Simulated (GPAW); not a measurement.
Two runs for the B K edge of atom 2 in YB2 (P6/mmm). Run A: GPAW, LDA, excited-electron core hole (neutral cell), 18-atom cell with 5.7 Å between holes, 6×6×4 k points, dipole transitions, Gaussian full width 0.9 eV up to 4 eV, rising linearly to 3.5 eV at 25 eV. Run B differs in one choice.

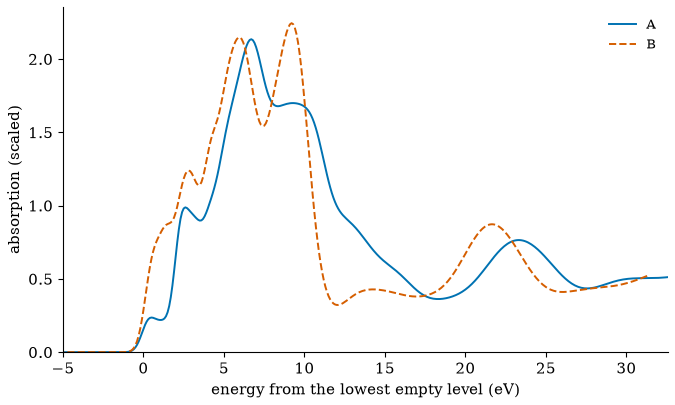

Energy from the lowest empty level; intensity scaled to a mean of 1 over the first 20 eV.

Q: What was changed?
a) the volume of the cell
b) the broadening
c) the plane-wave cutoff
d) the size of the supercell

(d): run B changes the supercell atoms from 18 to 3, and the k mesh follows the cell. The scaled spectrum changes by 33 % r.m.s. Another feature, at 9.2 eV (2.24), becomes the highest below 16 eV; the one at 6.7 eV (2.14) is now at 6.0 eV (2.15). Other settings could leave a like mark; this is the one that was changed.

What the underlying runs cost (GPAW, LDA, YB2, cutoff 430 eV), all on 4 MPI ranks of Intel Xeon Platinum 8375C at 2.90GHz (Ice Lake), shared host:

| run | atoms | k-mesh | spectrum's k-mesh | empty bands | core hole | wall time |
| --- | --- | --- | --- | --- | --- | --- |
| SCF | 3 | 9×9×7 | – | – | – | 5.2 s |
| core-level spectrum | 18 | 5×5×3 | 6×6×4 | 163 | XCH | 5.8 min |
| core-level spectrum (altered settings) | 3 | 9×9×6 | 11×11×8 | 30 | XCH | 19 s |

[Hosts, paths, dates, database ids (printed as entryN), source tags and the programs' standing remarks are cut or masked in the printed files.]

[Lists of maxima count a maximum above −3 eV only where it reaches 4 % of the highest in the window and stands out from its surroundings by 2 % of it (1.5 % where it reaches 55 %); shoulders and weaker maxima are passed over, and of the rest the first, up to two pre-edge ones and the few strongest are named.]
